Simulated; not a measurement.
# ZrS2: a two-dimensional strain map, part 2 of 3

The task, for ZrS2: map the energy over biaxial and axial strain.

DFT PBEsol+D3(BJ), scalar-relativistic, plane waves, PAW. The steps go on from the part before.

**11. p = 0.080, q = 0.080**

Contents of input.yaml:

```yaml
crystal:
  lattice:
    - [3.9203989638, 0.0, 0.0]
    - [-1.9601994819, 3.3951650956, 0.0]
    - [0.0, 0.0, 6.318]
  atoms:
    - { symbol: Zr, position: [0.0, 0.0, 0.0] }
    - { symbol: S, position: [0.3333333333, 0.6666666667, 0.2492] }
    - { symbol: S, position: [0.6666666667, 0.3333333333, 0.7508] }
basis:
  ecutwfc: 420
kpoints:
  mp_grid: { grid: [12, 12, 6] }
hamiltonian:
  xc: pbesol
  dispersion: d3bj
scf:
  occupations: { method: gaussian, width: 0.05 }
output:
  forces: true
  stress: true
  eigenvalues: true
  write_density: true
  write_potential: true
  elf: true
  volumetric_format: npy
```

On the command line:

```bash
$ dft run input.yaml --threads 1 --pin off --max-ram 2560MiB --backend cpu --events-out ev --progress --plain --runs-dir out
```

Log, shortened:

```text
[...]
SCF converged after 7 iterations
Free energy (F): -5902.963202 eV
[...]
E sigma→0 (E₀):  -5902.963202 eV
Fermi energy:    5.043602 eV
[...]
--- Forces (eV/Å), atoms counted from 1 ---
  atom   1  Zr     0.00000000     0.00000000     0.00000000
  atom   2  S      0.00000000     0.00000000    -2.04607185
  atom   3  S      0.00000000     0.00000000     2.04607185
[...]
--- Stress (GPa, compression-positive) ---
      -16.367097       0.000000       0.000000
        0.000000     -16.367097      -0.000000
        0.000000      -0.000000     -14.375142
  P = ⅓ Tr σ = -15.7031 GPa (-157.031 kbar)
--- Band table (eV; the first three rows and the last of 100) ---
  k-point 0: bands = ["-45.0175", "-22.9658", "-22.8879", "-22.8879", "-7.2454", "-6.3201", "1.0250", "2.4434", "2.4434", "4.4720", "4.4720", "4.6173", "5.9757", "5.9757", "6.4696", "8.5277"]
[...]
```

It took 3.5 s on 1 thread of AMD EPYC 9R45 (Zen 5), shared host; peak memory 0.47 GiB.

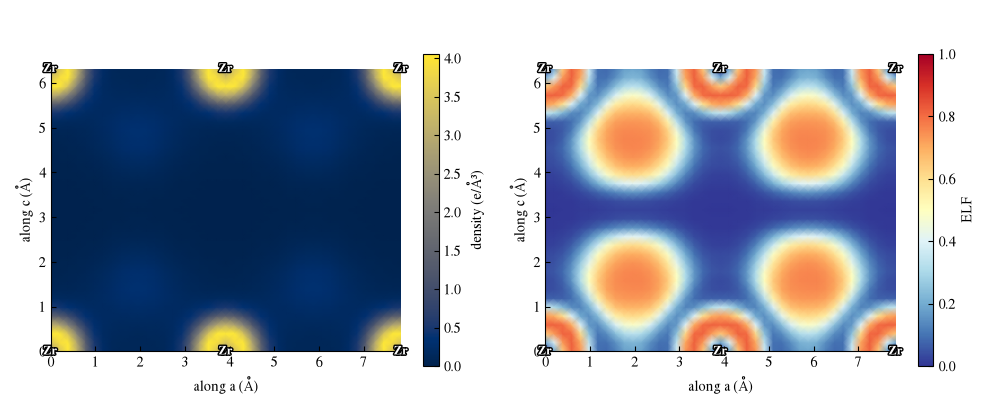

Density (left) and ELF (right) in a lattice plane of the grid's cell (edges 3.92 and 6.32 Å, at 0.000 of the third edge), which holds Zr. Only atoms in the plane are labelled. Both are smooth fields of the valence electrons: close to the nuclei they are not physical.

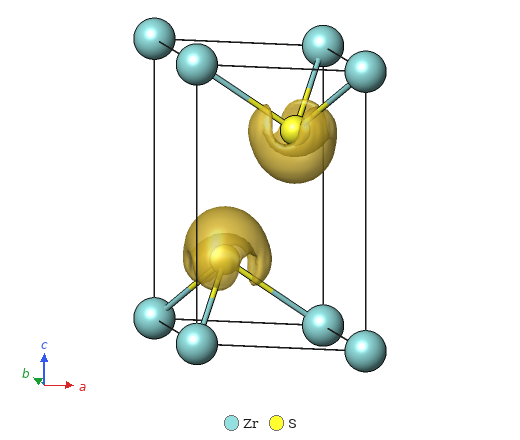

Surface of ELF = 0.85, drawn in one cell.

The highest ELF values outside the cores: 0.91 beside S, off the lines to its neighbours, 0.8 Å from S.

**12. Point p = -0.080, q = -0.040**

Changes to input.yaml since step 11:

```diff
@@ -2,5 +2,5 @@
   lattice:
-    - [3.9203989638, 0.0, 0.0]
-    - [-1.9601994819, 3.3951650956, 0.0]
-    - [0.0, 0.0, 6.318]
+    - [3.3395991173, 0.0, 0.0]
+    - [-1.6697995587, 2.892177674, 0.0]
+    - [0.0, 0.0, 5.616]
   atoms:
@@ -22,5 +22 @@
   eigenvalues: true
-  write_density: true
-  write_potential: true
-  elf: true
-  volumetric_format: npy
```

On the command line:

```bash
$ dft run input.yaml --threads 1 --pin off --max-ram 2560MiB --backend cpu --events-out ev --progress --plain --runs-dir out
```

Log, shortened:

```text
[...]
SCF converged after 7 iterations
Free energy (F): -5903.326873 eV
[...]
E sigma→0 (E₀):  -5903.326829 eV
Entropy (-TS):   -0.000089 eV (-0.030 meV/atom)
Fermi energy:    10.369760 eV
[...]
--- Forces (eV/Å), atoms counted from 1 ---
  atom   1  Zr     0.00000000    -0.00000000     0.00000000
  atom   2  S      0.00000000    -0.00000000     2.99764281
  atom   3  S     -0.00000000     0.00000000    -2.99764281
[...]
--- Stress (GPa, compression-positive) ---
       29.704004      -0.000000       0.000000
       -0.000000      29.704004       0.000000
        0.000000       0.000000      21.686826
  P = ⅓ Tr σ = 27.0316 GPa (270.316 kbar)
--- Band table (eV; the first three rows and the last of 100) ---
  k-point 0: bands = ["-37.9099", "-16.3333", "-15.8896", "-15.8896", "-3.6861", "-1.4056", "4.3543", "6.8384", "6.8384", "9.9854", "10.3324", "10.3324", "11.7619", "11.7619", "12.2434", "15.8439"]
[...]
```

Run time: 2 s. Hardware: 1 thread of AMD EPYC 9R45 (Zen 5), shared host; peak memory 0.43 GiB.

**13. At p = -0.080, q = 0.040**

Changes to input.yaml since step 12:

```diff
@@ -4,3 +4,3 @@
     - [-1.6697995587, 2.892177674, 0.0]
-    - [0.0, 0.0, 5.616]
+    - [0.0, 0.0, 6.084]
   atoms:
```

On the command line:

```bash
$ dft run input.yaml --threads 1 --pin off --max-ram 2560MiB --backend cpu --events-out ev --progress --plain --runs-dir out
```

Log, shortened:

```text
[...]
SCF converged after 7 iterations
Free energy (F): -5903.695901 eV
[...]
E sigma→0 (E₀):  -5903.695585 eV
Entropy (-TS):   -0.000632 eV (-0.211 meV/atom)
Fermi energy:    9.167855 eV
[...]
--- Forces (eV/Å), atoms counted from 1 ---
  atom   1  Zr    -0.00000000    -0.00000000     0.00000000
  atom   2  S      0.00000000    -0.00000000     1.13713293
  atom   3  S     -0.00000000     0.00000000    -1.13713293
[...]
--- Stress (GPa, compression-positive) ---
       17.865583      -0.000000      -0.000000
       -0.000000      17.865583       0.000000
       -0.000000       0.000000       5.115483
  P = ⅓ Tr σ = 13.6155 GPa (136.155 kbar)
--- Band table (eV; the first three rows and the last of 100) ---
  k-point 0: bands = ["-39.2733", "-17.5891", "-17.1888", "-17.1888", "-4.5159", "-2.7931", "3.5825", "6.3350", "6.3350", "8.4044", "9.2765", "9.2765", "10.4698", "10.7288", "10.7288", "14.2731"]
[...]
```

It took 2 s on 1 thread of AMD EPYC 9R45 (Zen 5), shared host; peak memory 0.45 GiB.

**14. Point p = -0.040, q = -0.080**

Changes to input.yaml since step 13:

```diff
@@ -2,5 +2,5 @@
   lattice:
-    - [3.3395991173, 0.0, 0.0]
-    - [-1.6697995587, 2.892177674, 0.0]
-    - [0.0, 0.0, 6.084]
+    - [3.4847990789, 0.0, 0.0]
+    - [-1.7423995395, 3.0179245294, 0.0]
+    - [0.0, 0.0, 5.382]
   atoms:
```

On the command line:

```bash
$ dft run input.yaml --threads 1 --pin off --max-ram 2560MiB --backend cpu --events-out ev --progress --plain --runs-dir out
```

Log, shortened:

```text
Warning: RAYON_NUM_THREADS=1 ignored (pool sized by the plan → 1); use --threads N
[...]
Pseudopotentials: kind: paw
Pseudopotential: Zr, paw, valence charge 12, recommended cutoff 420 eV (normal), Zr.paw
Pseudopotential: S, paw, valence charge 6, recommended cutoff 420 eV (normal), S.paw
Functional definition: PBEsol
[...]
Crystal: 3 atoms, lattice volume = 56.602 Å³
[...]
  atom   3  S     -0.00000000     0.00000000    -2.41567314
[...]
--- Stress (GPa, compression-positive) ---
       17.831353       0.000000       0.000000
        0.000000      17.831353      -0.000000
        0.000000      -0.000000      17.706464
  P = ⅓ Tr σ = 17.7897 GPa (177.897 kbar)
--- Band table (eV; the first three rows and the last of 100) ---
  k-point 0: bands = ["-38.7499", "-17.0495", "-16.7751", "-16.7751", "-4.0702", "-1.7263", "4.0568", "5.9955", "5.9955", "9.5152", "9.5152", "9.7710", "11.0344", "11.0344", "12.2082", "15.0916"]
[...]
```

Run time: 2 s. Hardware: 1 thread of AMD EPYC 9R45 (Zen 5), shared host; peak memory 0.43 GiB.

**15. Point p = -0.040, q = 0.000**

Changes to input.yaml since step 14:

```diff
@@ -4,3 +4,3 @@
     - [-1.7423995395, 3.0179245294, 0.0]
-    - [0.0, 0.0, 5.382]
+    - [0.0, 0.0, 5.85]
   atoms:
```

On the command line:

```bash
$ dft run input.yaml --threads 1 --pin off --max-ram 2560MiB --backend cpu --events-out ev --progress --plain --runs-dir out
```

Log, shortened:

```text
[...]
SCF converged after 6 iterations
Free energy (F): -5904.048667 eV
[...]
E sigma→0 (E₀):  -5904.048667 eV
Fermi energy:    8.609768 eV
[...]
--- Forces (eV/Å), atoms counted from 1 ---
  atom   1  Zr     0.00000000    -0.00000000     0.00000000
  atom   2  S     -0.00000000     0.00000000     0.84492103
  atom   3  S      0.00000000     0.00000000    -0.84492103
[...]
--- Stress (GPa, compression-positive) ---
        8.124935       0.000000       0.000000
        0.000000       8.124935      -0.000000
        0.000000      -0.000000       3.401102
  P = ⅓ Tr σ = 6.5503 GPa (65.503 kbar)
--- Band table (eV; the first three rows and the last of 100) ---
  k-point 0: bands = ["-40.1518", "-18.3711", "-18.1116", "-18.1116", "-4.8807", "-3.1217", "3.2467", "5.4281", "5.4281", "8.1809", "8.3935", "8.3935", "9.9363", "9.9363", "10.4088", "13.5191"]
[...]
```

Run time: 2.6 s. Hardware: 1 thread of AMD EPYC 9R45 (Zen 5), shared host; peak memory 0.44 GiB.

**16. Point p = -0.040, q = 0.080**

Changes to input.yaml since step 15:

```diff
@@ -4,3 +4,3 @@
     - [-1.7423995395, 3.0179245294, 0.0]
-    - [0.0, 0.0, 5.85]
+    - [0.0, 0.0, 6.318]
   atoms:
```

On the command line:

```bash
$ dft run input.yaml --threads 1 --pin off --max-ram 2560MiB --backend cpu --events-out ev --progress --plain --runs-dir out
```

Log, shortened:

```text
[...]
SCF converged after 7 iterations
Free energy (F): -5903.967846 eV
[...]
E sigma→0 (E₀):  -5903.967808 eV
Entropy (-TS):   -0.000076 eV (-0.025 meV/atom)
Fermi energy:    7.552272 eV
[...]
--- Forces (eV/Å), atoms counted from 1 ---
  atom   1  Zr    -0.00000000    -0.00000000     0.00000000
  atom   2  S     -0.00000000     0.00000000    -0.63482345
  atom   3  S      0.00000000     0.00000000     0.63482345
[...]
--- Stress (GPa, compression-positive) ---
        1.979603       0.000000      -0.000000
        0.000000       1.979603       0.000000
       -0.000000       0.000000      -8.276758
  P = ⅓ Tr σ = -1.4392 GPa (-14.392 kbar)
--- Band table (eV; the first three rows and the last of 100) ---
  k-point 0: bands = ["-41.3785", "-19.5123", "-19.2919", "-19.2919", "-5.5775", "-4.2525", "2.5436", "4.9848", "4.9848", "6.8082", "7.5022", "7.5022", "8.8866", "8.9926", "8.9926", "12.0880"]
[...]
```

Run time: 2.2 s. Hardware: 1 thread of AMD EPYC 9R45 (Zen 5), shared host; peak memory 0.44 GiB.

**17. p = 0.000, q = -0.040**

Changes to input.yaml since step 16:

```diff
@@ -2,5 +2,5 @@
   lattice:
-    - [3.4847990789, 0.0, 0.0]
-    - [-1.7423995395, 3.0179245294, 0.0]
-    - [0.0, 0.0, 6.318]
+    - [3.6299990406, 0.0, 0.0]
+    - [-1.8149995203, 3.1436713848, 0.0]
+    - [0.0, 0.0, 5.616]
   atoms:
```

On the command line:

```bash
$ dft run input.yaml --threads 1 --pin off --max-ram 2560MiB --backend cpu --events-out ev --progress --plain --runs-dir out
```

Log, shortened:

```text
[...]
SCF converged after 6 iterations
Free energy (F): -5904.128999 eV
[...]
E sigma→0 (E₀):  -5904.128999 eV
Fermi energy:    8.353455 eV
[...]
--- Forces (eV/Å), atoms counted from 1 ---
  atom   1  Zr     0.00000000     0.00000000     0.00000000
  atom   2  S      0.00000000    -0.00000000     0.57011610
  atom   3  S      0.00000000     0.00000000    -0.57011610
[...]
--- Stress (GPa, compression-positive) ---
        0.051579      -0.000000      -0.000000
       -0.000000       0.051579      -0.000000
        0.000000      -0.000000       2.356071
  P = ⅓ Tr σ = 0.8197 GPa (8.197 kbar)
--- Band table (eV; the first three rows and the last of 100) ---
  k-point 0: bands = ["-40.9093", "-19.0570", "-18.8809", "-18.8809", "-5.1899", "-3.3773", "3.0241", "4.7139", "4.7139", "7.6990", "7.6990", "8.0067", "9.3027", "9.3027", "10.2793", "12.8841"]
[...]
```

Wall time 2.1 s (1 thread of AMD EPYC 9R45 (Zen 5), shared host); peak memory 0.44 GiB.

**18. Point p = 0.000, q = 0.040**

Changes to input.yaml since step 17:

```diff
@@ -4,3 +4,3 @@
     - [-1.8149995203, 3.1436713848, 0.0]
-    - [0.0, 0.0, 5.616]
+    - [0.0, 0.0, 6.084]
   atoms:
```

On the command line:

```bash
$ dft run input.yaml --threads 1 --pin off --max-ram 2560MiB --backend cpu --events-out ev --progress --plain --runs-dir out
```

Log, shortened:

```text
[...]
SCF converged after 6 iterations
Free energy (F): -5904.037592 eV
[...]
E sigma→0 (E₀):  -5904.037592 eV
Fermi energy:    7.079267 eV
[...]
--- Forces (eV/Å), atoms counted from 1 ---
  atom   1  Zr    -0.00000000    -0.00000000     0.00000000
  atom   2  S      0.00000000    -0.00000000    -0.67743873
  atom   3  S     -0.00000000     0.00000000     0.67743873
[...]
--- Stress (GPa, compression-positive) ---
       -4.961217       0.000000       0.000000
        0.000000      -4.961217       0.000000
        0.000000       0.000000      -7.503003
  P = ⅓ Tr σ = -5.8085 GPa (-58.085 kbar)
--- Band table (eV; the first three rows and the last of 100) ---
  k-point 0: bands = ["-42.1506", "-20.2312", "-20.0777", "-20.0777", "-5.8872", "-4.5313", "2.2916", "4.2148", "4.2148", "6.6246", "6.7474", "6.7474", "8.3165", "8.3165", "8.7618", "11.4484"]
[...]
```

Wall time 2.3 s (1 thread of AMD EPYC 9R45 (Zen 5), shared host); peak memory 0.46 GiB.

**19. p = 0.040, q = -0.080**

Changes to input.yaml since step 18:

```diff
@@ -2,5 +2,5 @@
   lattice:
-    - [3.6299990406, 0.0, 0.0]
-    - [-1.8149995203, 3.1436713848, 0.0]
-    - [0.0, 0.0, 6.084]
+    - [3.7751990022, 0.0, 0.0]
+    - [-1.8875995011, 3.2694182402, 0.0]
+    - [0.0, 0.0, 5.382]
   atoms:
```

On the command line:

```bash
$ dft run input.yaml --threads 1 --pin off --max-ram 2560MiB --backend cpu --events-out ev --progress --plain --runs-dir out
```

Log, shortened:

```text
Warning: RAYON_NUM_THREADS=1 ignored (pool sized by the plan → 1); use --threads N
[...]
Pseudopotentials: kind: paw
Pseudopotential: Zr, paw, valence charge 12, recommended cutoff 420 eV (normal), Zr.paw
Pseudopotential: S, paw, valence charge 6, recommended cutoff 420 eV (normal), S.paw
Functional definition: PBEsol
[...]
Crystal: 3 atoms, lattice volume = 66.428 Å³
[...]
  atom   3  S      0.00000000     0.00000000    -0.27030168
[...]
--- Stress (GPa, compression-positive) ---
       -6.359280       0.000000       0.000000
        0.000000      -6.359280       0.000000
        0.000000       0.000000       1.579082
  P = ⅓ Tr σ = -3.7132 GPa (-37.132 kbar)
--- Band table (eV; the first three rows and the last of 100) ---
  k-point 0: bands = ["-41.5651", "-19.6632", "-19.5268", "-19.5268", "-5.4340", "-3.5530", "2.9029", "4.1687", "4.1687", "7.1718", "7.1718", "7.8662", "8.8013", "8.8013", "10.0315", "12.3412"]
[...]
```

Wall time 2.1 s (1 thread of AMD EPYC 9R45 (Zen 5), shared host); peak memory 0.45 GiB.

**20. At p = 0.040, q = 0.000**

Changes to input.yaml since step 19:

```diff
@@ -4,3 +4,3 @@
     - [-1.8875995011, 3.2694182402, 0.0]
-    - [0.0, 0.0, 5.382]
+    - [0.0, 0.0, 5.85]
   atoms:
```

On the command line:

```bash
$ dft run input.yaml --threads 1 --pin off --max-ram 2560MiB --backend cpu --events-out ev --progress --plain --runs-dir out
```

Log, shortened:

```text
[...]
SCF converged after 6 iterations
Free energy (F): -5903.890984 eV
[...]
E sigma→0 (E₀):  -5903.890984 eV
Fermi energy:    6.873834 eV
[...]
--- Forces (eV/Å), atoms counted from 1 ---
  atom   1  Zr     0.00000000     0.00000000     0.00000000
  atom   2  S      0.00000000    -0.00000000    -0.74144432
  atom   3  S      0.00000000     0.00000000     0.74144432
[...]
--- Stress (GPa, compression-positive) ---
      -10.416211       0.000000       0.000000
        0.000000     -10.416211       0.000000
        0.000000       0.000000      -6.799152
  P = ⅓ Tr σ = -9.2105 GPa (-92.105 kbar)
--- Band table (eV; the first three rows and the last of 100) ---
  k-point 0: bands = ["-42.8271", "-20.8704", "-20.7484", "-20.7484", "-6.1413", "-4.7428", "2.1265", "3.6082", "3.6082", "6.1564", "6.1564", "6.4820", "7.7622", "7.7622", "8.5630", "10.9031"]
[...]
```

Run time: 2.3 s. Hardware: 1 thread of AMD EPYC 9R45 (Zen 5), shared host; peak memory 0.46 GiB.

**21. Point p = 0.040, q = 0.080**

Changes to input.yaml since step 20:

```diff
@@ -4,3 +4,3 @@
     - [-1.8875995011, 3.2694182402, 0.0]
-    - [0.0, 0.0, 5.85]
+    - [0.0, 0.0, 6.318]
   atoms:
```

On the command line:

```bash
$ dft run input.yaml --threads 1 --pin off --max-ram 2560MiB --backend cpu --events-out ev --progress --plain --runs-dir out
```

Log, shortened:

```text
Warning: RAYON_NUM_THREADS=1 ignored (pool sized by the plan → 1); use --threads N
[...]
Pseudopotentials: kind: paw
Pseudopotential: Zr, paw, valence charge 12, recommended cutoff 420 eV (normal), Zr.paw
Pseudopotential: S, paw, valence charge 6, recommended cutoff 420 eV (normal), S.paw
Functional definition: PBEsol
[...]
Crystal: 3 atoms, lattice volume = 77.981 Å³
[...]
  atom   3  S      0.00000000     0.00000000     1.72697602
[...]
--- Stress (GPa, compression-positive) ---
      -12.467028      -0.000000      -0.000000
       -0.000000     -12.467028       0.000000
       -0.000000      -0.000000     -13.597273
  P = ⅓ Tr σ = -12.8438 GPa (-128.438 kbar)
--- Band table (eV; the first three rows and the last of 100) ---
  k-point 0: bands = ["-43.9217", "-21.9089", "-21.8150", "-21.8150", "-6.7515", "-5.7093", "1.4593", "3.1667", "3.1667", "5.2782", "5.3434", "5.3434", "6.8746", "6.8746", "7.2778", "9.6027"]
[...]
```

Wall time 2.6 s (1 thread of AMD EPYC 9R45 (Zen 5), shared host); peak memory 0.46 GiB.

**22. p = 0.080, q = -0.040**

Changes to input.yaml since step 21:

```diff
@@ -2,5 +2,5 @@
   lattice:
-    - [3.7751990022, 0.0, 0.0]
-    - [-1.8875995011, 3.2694182402, 0.0]
-    - [0.0, 0.0, 6.318]
+    - [3.9203989638, 0.0, 0.0]
+    - [-1.9601994819, 3.3951650956, 0.0]
+    - [0.0, 0.0, 5.616]
   atoms:
```

On the command line:

```bash
$ dft run input.yaml --threads 1 --pin off --max-ram 2560MiB --backend cpu --events-out ev --progress --plain --runs-dir out
```

Log, shortened:

```text
[...]
SCF converged after 6 iterations
Free energy (F): -5903.574408 eV
[...]
E sigma→0 (E₀):  -5903.574408 eV
Fermi energy:    6.745897 eV
[...]
--- Forces (eV/Å), atoms counted from 1 ---
  atom   1  Zr     0.00000000     0.00000000     0.00000000
  atom   2  S     -0.00000000     0.00000000    -0.82856364
  atom   3  S      0.00000000    -0.00000000     0.82856364
[...]
--- Stress (GPa, compression-positive) ---
      -14.705559       0.000000      -0.000000
       -0.000000     -14.705559      -0.000000
       -0.000000      -0.000000      -6.170384
  P = ⅓ Tr σ = -11.8605 GPa (-118.605 kbar)
--- Band table (eV; the first three rows and the last of 100) ---
  k-point 0: bands = ["-43.4131", "-21.4339", "-21.3167", "-21.3167", "-6.3408", "-4.8904", "2.0399", "3.1432", "3.1432", "5.7038", "5.7038", "6.3650", "7.3142", "7.3142", "8.2733", "10.4284"]
[...]
```

Run time: 2.4 s. Hardware: 1 thread of AMD EPYC 9R45 (Zen 5), shared host; peak memory 0.45 GiB.

**23. Point p = 0.080, q = 0.040**

Changes to input.yaml since step 22:

```diff
@@ -4,3 +4,3 @@
     - [-1.9601994819, 3.3951650956, 0.0]
-    - [0.0, 0.0, 5.616]
+    - [0.0, 0.0, 6.084]
   atoms:
```

On the command line:

```bash
$ dft run input.yaml --threads 1 --pin off --max-ram 2560MiB --backend cpu --events-out ev --progress --plain --runs-dir out
```

Log, shortened:

```text
[...]
SCF converged after 7 iterations
Free energy (F): -5903.219087 eV
[...]
E sigma→0 (E₀):  -5903.219087 eV
Fermi energy:    5.571433 eV
[...]
--- Forces (eV/Å), atoms counted from 1 ---
  atom   1  Zr    -0.00000000     0.00000000     0.00000000
  atom   2  S     -0.00000000    -0.00000000    -1.64872360
  atom   3  S      0.00000000     0.00000000     1.64872360
[...]
--- Stress (GPa, compression-positive) ---
      -16.130559       0.000000       0.000000
        0.000000     -16.130559       0.000000
        0.000000       0.000000     -11.910229
  P = ⅓ Tr σ = -14.7238 GPa (-147.238 kbar)
--- Band table (eV; the first three rows and the last of 100) ---
  k-point 0: bands = ["-44.5204", "-22.4927", "-22.3996", "-22.3996", "-6.9651", "-5.8906", "1.3394", "2.6505", "2.6505", "4.8396", "4.8396", "5.1609", "6.3886", "6.3886", "7.0332", "9.1282"]
[...]
```

Run time: 2.7 s. Hardware: 1 thread of AMD EPYC 9R45 (Zen 5), shared host; peak memory 0.47 GiB.

**24. p = -0.040, q = -0.040**

Changes to input.yaml since step 23:

```diff
@@ -2,5 +2,5 @@
   lattice:
-    - [3.9203989638, 0.0, 0.0]
-    - [-1.9601994819, 3.3951650956, 0.0]
-    - [0.0, 0.0, 6.084]
+    - [3.4847990789, 0.0, 0.0]
+    - [-1.7423995395, 3.0179245294, 0.0]
+    - [0.0, 0.0, 5.616]
   atoms:
```

On the command line:

```bash
$ dft run input.yaml --threads 1 --pin off --max-ram 2560MiB --backend cpu --events-out ev --progress --plain --runs-dir out
```

Log, shortened:

```text
[...]
SCF converged after 6 iterations
Free energy (F): -5903.945284 eV
[...]
E sigma→0 (E₀):  -5903.945284 eV
Fermi energy:    9.259184 eV
[...]
--- Forces (eV/Å), atoms counted from 1 ---
  atom   1  Zr     0.00000000    -0.00000000    -0.00000000
  atom   2  S     -0.00000000    -0.00000000     1.62722056
  atom   3  S     -0.00000000     0.00000000    -1.62722056
[...]
--- Stress (GPa, compression-positive) ---
       12.451335       0.000000       0.000000
        0.000000      12.451335      -0.000000
        0.000000      -0.000000      10.175729
  P = ⅓ Tr σ = 11.6928 GPa (116.928 kbar)
--- Band table (eV; the first three rows and the last of 100) ---
  k-point 0: bands = ["-39.4751", "-17.7358", "-17.4650", "-17.4650", "-4.4910", "-2.4616", "3.6351", "5.6937", "5.6937", "8.9211", "8.9211", "8.9466", "10.4623", "10.4623", "11.2710", "14.2880"]
[...]
```

It took 2 s on 1 thread of AMD EPYC 9R45 (Zen 5), shared host; peak memory 0.44 GiB.

(Continued in part 3 of 3.)
